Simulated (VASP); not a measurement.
# Bands of ZnCu₂SnS₄ along high-symmetry lines

ZnCu₂SnS₄ (space group I4̄, No. 82), a = 5.321 Å and c = 10.628 Å. The bands below were calculated in VASP with the LDA functional (7 × 7 × 7 k-points). Dots are the computed points. Zero is the top of the valence band.

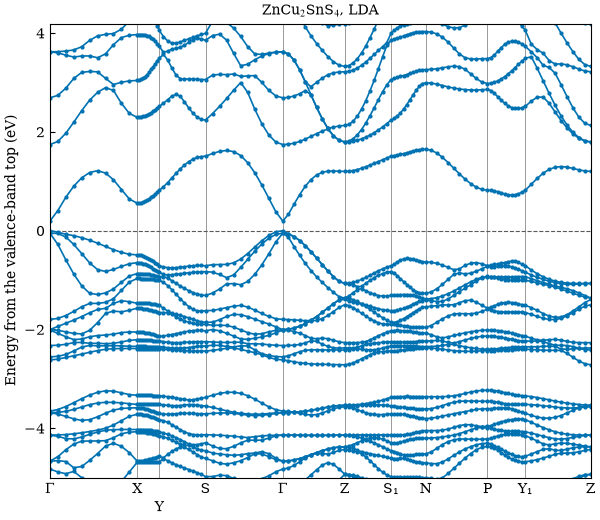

Both band edges lie at Γ on this path. The gap is 0.19 eV and direct on this path, to within 0.01 eV. The uppermost set of filled bands, ten in number, spans 2.7 eV on these lines. No spin–orbit coupling is included, which for Sn changes the bands noticeably.

The run (VASP, SCF and bands, LDA, ZnCu2SnS4, 8 atoms, k-mesh 7×7×7, cutoff 400 eV) took 8.7 min on 4 MPI ranks of AMD EPYC 7R43 (Zen 3), shared host.
